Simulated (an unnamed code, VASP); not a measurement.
# SrFe2As2 in two plane-wave programs

Wanted: the spread between two codes on one cell, functional and k mesh.

Method: plane waves, with VASP 6.6.1 beside it; single point at LDA, single point at PBEsol and single point at PBEsol, DFT+U, in the unnamed code.

## 1. Starting point

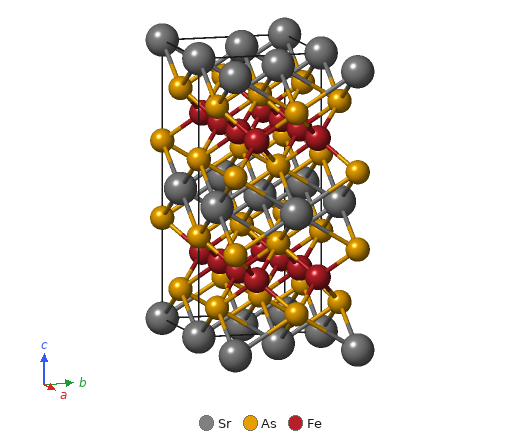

The starting structure, seen slightly off an axis (strontium grey, arsenic orange, iron red). 2×1×1 cells are drawn. This picture shows the conventional cell, with its axes. Some periodic images of atoms are drawn too.

## 2. VASP: single point, LDA

With cell and atoms fixed, the geometry can't cause a difference; cores, projectors, grids and the points listed under the comparison can.

Lines of VASP's logs that name or quote its potential files are left out.

Input file INCAR:

```
SYSTEM = SrFe2As2
PREC = Accurate
ENCUT = 400
EDIFF = 1E-06
NELM = 150
ISMEAR = 1
SIGMA = 0.1
LREAL = .FALSE.
ALGO = Normal
GGA = CA
NBANDS = 26
ISPIN = 2
MAGMOM = 0 0 0 3 -3
LMAXMIX = 4
LORBIT = 11
LWAVE = .FALSE.
LCHARG = .FALSE.
KPAR = 4
```

Input file POSCAR:

```
SrFe2As2
1.0
    0.0000000000      2.7891500000      6.1482500000
    2.7587500000      0.0000000000      6.1482500000
    2.7587500000      2.7891500000      0.0000000000
Sr As Fe
1 2 2
Direct
    0.0000000000      0.0000000000      0.0000000000
    0.6388000000      0.6388000000      0.3612000000
    0.3612000000      0.3612000000      0.6388000000
    0.2500000000      0.2500000000      0.2500000000
    0.7500000000      0.7500000000      0.7500000000
```

Input file KPOINTS:

```
Automatic mesh
0
Gamma
8 8 8
0 0 0
```

PAW data sets: Sr_sv, As and Fe (LDA family, release 64).

Command:

```console
$ mpirun -np 4 vasp_std
```

Numbers of over 12 decimals in the logs are rounded to 6 here.

Log:

```text
[banner, memory and clock lines left out]
running    4 mpi-ranks, on    1 nodes
 distrk:  each k-point on    1 cores,    4 groups
 distr:  one band on    1 cores,    1 groups

 POSCAR found type information on POSCAR SrAsFe
 POSCAR found :  3 types and       5 ions
 LDA part: xc-table for (Slater(with rela. corr.)+CA(PZ))
 , standard interpolation
 POSCAR, INCAR and KPOINTS ok, starting setup
 FFT: planning ... GRIDC
 FFT: planning ... GRID_SOFT
 FFT: planning ... GRID
 WAVECAR not read
 entering main loop
       N       E                     dE             d eps       ncg     rms          rms(c)
DAV:   1     0.247346259969E+03    0.24735E+03   -0.13057E+04  9880   0.115E+03
DAV:   2    -0.151155907388E+02   -0.26246E+03   -0.25156E+03  9884   0.307E+02
DAV:   3    -0.360022031673E+02   -0.20887E+02   -0.20188E+02 13132   0.952E+01
DAV:   4    -0.371306591862E+02   -0.11285E+01   -0.11186E+01 16630   0.213E+01
DAV:   5    -0.371729235324E+02   -0.42264E-01   -0.42203E-01 14784   0.317E+00    0.262E+01
DAV:   6    -0.469824197658E+02   -0.98095E+01   -0.82930E+01 14696   0.116E+02    0.405E+01
DAV:   7    -0.338352935304E+02    0.13147E+02   -0.49901E+01 13150   0.988E+01    0.815E+00
DAV:   8    -0.342066296105E+02   -0.37134E+00   -0.49122E+00 13186   0.105E+01    0.684E+00
DAV:   9    -0.340206167213E+02    0.18601E+00   -0.79301E-01 16052   0.902E+00    0.268E+00
DAV:  10    -0.340189757230E+02    0.16410E-02   -0.53004E-02 13522   0.126E+00    0.150E+00
DAV:  11    -0.340177553164E+02    0.12204E-02   -0.39355E-03 16454   0.451E-01    0.388E-01
DAV:  12    -0.340174694858E+02    0.28583E-03   -0.17174E-03 15582   0.447E-01    0.180E-01
DAV:  13    -0.340173678653E+02    0.10162E-03   -0.16884E-04 14940   0.109E-01    0.110E-01
DAV:  14    -0.340173792902E+02   -0.11425E-04   -0.10887E-04 16198   0.100E-01    0.726E-02
DAV:  15    -0.340173962108E+02   -0.16921E-04   -0.51419E-05 15446   0.670E-02    0.605E-02
DAV:  16    -0.340174174467E+02   -0.21236E-04   -0.66006E-05 14598   0.912E-02    0.505E-02
DAV:  17    -0.340174442792E+02   -0.26833E-04   -0.20139E-04 15274   0.164E-01    0.324E-02
DAV:  18    -0.340174518262E+02   -0.75470E-05   -0.50026E-05 15710   0.729E-02    0.238E-02
DAV:  19    -0.340174556194E+02   -0.37932E-05   -0.30857E-05 13536   0.676E-02    0.150E-02
DAV:  20    -0.340174573442E+02   -0.17247E-05   -0.34991E-05 14480   0.688E-02    0.484E-03
DAV:  21    -0.340174573189E+02    0.25298E-07   -0.32718E-06  5954   0.212E-02
   1 F= -.34017457E+02 E0= -.34017559E+02  d E =0.305254E-03  mag=    -0.0000
```

Hardware: 4 MPI ranks of AMD EPYC 9R45 (Zen 5), shared host.

From OUTCAR (step 2):

```text
ion  position               nearest neighbor table
   1  0.000  0.000  0.000-   2 3.24   2 3.24   3 3.24   3 3.24   3 3.27   2 3.27   2 3.27   3 3.27
                             4 3.65   5 3.65   5 3.65   4 3.65   5 3.65   4 3.65   5 3.65   4 3.65
   2  0.639  0.639  0.361-   4 2.39   4 2.39   5 2.39   5 2.39   1 3.24   1 3.24   1 3.27   1 3.27

  LATTYP: Found a face centered orthorhombic cell.
 ALAT       =     5.5175000000
 B/A-ratio  =     1.0110194835
 C/A-ratio  =     2.2286361577

 Subroutine GETGRP returns: Found  8 space group operations
 (whereof  8 operations were pure point group operations)

The static configuration has the point symmetry D_2h.

 Found     95 irreducible k-points:

   k-points           NKPTS =     95   k-points in BZ     NKDIM =     95   number of bands    NBANDS=     26

   dimension x,y,z NGX =    48 NGY =   48 NGZ =   28
   dimension x,y,z NGXF=    96 NGYF=   96 NGZF=   56

   ENCUT  =  400.0 eV  29.40 Ry    5.42 a.u.  11.01 10.99  6.40*2*pi/ulx,y,z

   NELECT =      36.0000    total number of electrons

 k-points in reciprocal lattice and weights: Automatic mesh
   0.00000000  0.00000000  0.00000000       0.002
   0.12500000  0.00000000  0.00000000       0.016
   0.25000000  0.00000000  0.00000000       0.016
   0.37500000 -0.00000000  0.00000000       0.016
   0.50000000  0.00000000  0.00000000       0.008
   0.12500000  0.12500000  0.00000000       0.004
   0.25000000  0.12500000  0.00000000       0.016
   0.37500000  0.12500000  0.00000000       0.016
   0.50000000  0.12500000  0.00000000       0.016
[...]
-0.12500000  0.37500000  0.50000000       0.004
   0.00000000  0.50000000  0.50000000       0.002

 average (electrostatic) potential at core
       1 -36.3733       2 -52.8628       3 -52.8628       4 -44.5109       5 -44.5109

 E-fermi :   4.9100

 spin component 1
 k-point     1 :       0.0000    0.0000    0.0000
  band No.  band energies     occupation
    ...
     13       2.6224      1.00000
     14       3.6822      1.00000
     15       4.4614      1.00000
     16       4.8970      0.60906
     17       4.8972      0.60727
     18       4.9219      0.40028
     19       5.5962     -0.00000
     20       5.5974     -0.00000
     21       7.1716      0.00000
     22       7.1984      0.00000
    ...

 k-point     2 :       0.1250    0.0000    0.0000
  band No.  band energies     occupation
    ...
     14       3.7119      1.00000
     15       4.4278      1.00000
     16       4.6833      1.00308
     17       4.8012      1.03201
     18       4.8882      0.67953
     19       5.4871     -0.00000
     20       5.6710     -0.00000
     21       6.8240     -0.00000
     22       6.9482      0.00000
     23       7.4985      0.00000
    ...

 k-point     3 :       0.2500    0.0000    0.0000
  band No.  band energies     occupation
    ...
     14       3.7132      1.00000
     15       4.2420      1.00000
     16       4.4549      1.00000
     17       4.5406      1.00000
     18       4.7687      1.03129
     19       5.2215     -0.00005
     20       5.8749     -0.00000
     21       6.5819     -0.00000
     22       6.9985      0.00000
     23       7.4859      0.00000
    ...

 k-point     4 :       0.3750   -0.0000    0.0000
  band No.  band energies     occupation
    ...
     14       3.6436      1.00000
     15       3.9751      1.00000
     16       4.1760      1.00000
     17       4.2930      1.00000
     18       4.6205      1.00017
     19       5.2498     -0.00001
     20       5.9092     -0.00000
     21       6.4912     -0.00000
     22       6.6858     -0.00000
     23       7.8816      0.00000
    ...

 k-point     5 :       0.5000    0.0000    0.0000
  band No.  band energies     occupation
    ...
     14       3.6524      1.00000
     15       3.7535      1.00000
     16       3.8561      1.00000
     17       4.2381      1.00000
     18       4.5339      1.00000
     19       5.4973     -0.00000
     20       5.8378     -0.00000
     21       6.0374     -0.00000
     22       6.9670      0.00000
     23       7.7483      0.00000
    ...

 k-point     6 :       0.1250    0.1250    0.0000
  band No.  band energies     occupation
    ...
     11       2.5896      1.00000
     12       2.5934      1.00000
     13       2.6228      1.00000
     14       3.6825      1.00000
     15       4.3957      1.00000
     16       4.9144      0.46279
     17       4.9169      0.44178
     18       4.9204      0.41261
     19       5.5972     -0.00000
     20       5.7168     -0.00000
    ...

  Total       -5.6966036     -6.3916194     -6.9151596      0.0000000      0.0000000      0.0000000
  in kB      -96.4630198   -108.2320175   -117.0973480      0.0000000      0.0000000      0.0000000
  external PRESSURE =    -107.2641285 kB  Pullay stress =       0.0000000 kB

  energy-cutoff  :      400.00
  volume of cell :       94.62
      direct lattice vectors                 reciprocal lattice vectors
     0.000000000  2.789150000  6.148250000    -0.181241504  0.179266085  0.081323954
     2.758750000  0.000000000  6.148250000     0.181241504 -0.179266085  0.081323954
     2.758750000  2.789150000  0.000000000     0.181241504  0.179266085 -0.081323954

 POSITION                                       TOTAL-FORCE (eV/Angst)
 -----------------------------------------------------------------------------------
      0.00000      0.00000      0.00000         0.000000     -0.000000      0.000000
      2.75875      2.78915      7.85500         0.000000     -0.000000      1.679454
      2.75875      2.78915      4.44150         0.000000     -0.000000     -1.679454
      1.37938      1.39457      3.07412         0.000000      0.000000      0.000000
      4.13813      4.18372      9.22237        -0.000000     -0.000000     -0.000000
 -----------------------------------------------------------------------------------
    total drift:                                0.000000     -0.000000      0.000000

  FREE ENERGIE OF THE ION-ELECTRON SYSTEM (eV)
  ---------------------------------------------------
  free  energy   TOTEN  =       -34.0174573189 eV

  energy  without entropy=      -34.0177625732  energy(sigma->0) =      -34.01755907

 total charge
# of ion       s       p       d       tot
------------------------------------------
    1        2.008   5.755   0.237   8.000
    2        1.215   1.576   0.064   2.855
    3        1.215   1.576   0.064   2.855
    4        0.384   0.445   6.414   7.244
    5        0.384   0.445   6.414   7.244
--------------------------------------------------
tot          5.207   9.797  13.193  28.197

 magnetization (x)
# of ion       s       p       d       tot
------------------------------------------
    1        0.000   0.000   0.000   0.000
    2        0.000   0.000   0.000   0.000
    3        0.000   0.000   0.000   0.000
    4        0.012   0.021   1.094   1.127
    5       -0.012  -0.021  -1.094  -1.127
--------------------------------------------------
tot          0.000   0.000   0.000   0.000

[... 1 further part left out ...]
```

The run ends at a pressure of -10.73 GPa, with forces up to 1.7 eV/Å.

(Continued in part 2 of 3.)

[Lines on the potential files, build, host, timing and source positions are cut from VASP's logs without a mark.]

[Logs are printed without paths, hosts, clocks, repeated set-up lines and the standing remarks that a program may print on its own settings, such as how far it seeks lower states.]

[Hosts, paths, dates, database ids (printed as entryN), source tags and the programs' standing remarks are cut or masked in the printed files.]
